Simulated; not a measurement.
# Atoms in GaN

GaN (space group Fm3̄m, No. 225); a = 4.181 Å. Cell and atoms were relaxed with LDA.

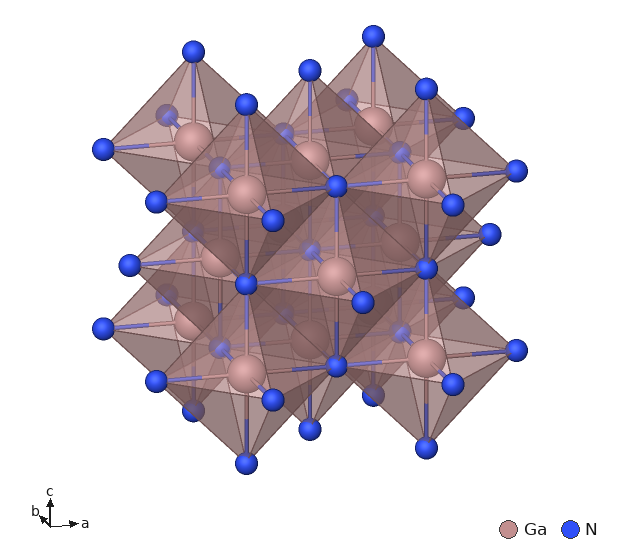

The Ga atoms sit inside the shaded polyhedra. The frame is the conventional cell. Atoms beyond the cell are drawn where they complete the neighbours of those inside.

Each Ga has six N neighbours, 2.09 Å away, at the corners of a regular octahedron. The GaN₆ octahedra share edges and corners with one another. Each N is bound to six Ga. Taken together, the bonds run through the whole crystal in three dimensions.

The conventional cell holds 4 formula units in 73.1 Å³, which makes a density of 7.61 g/cm³. GaN normally takes another structure (P6₃mc).

The run (cell relaxation, LDA, GaN, 2 atoms, k-mesh 14×14×14, cutoff 420 eV) took 2.4 s on 4 threads of Arm Neoverse N1, shared host.
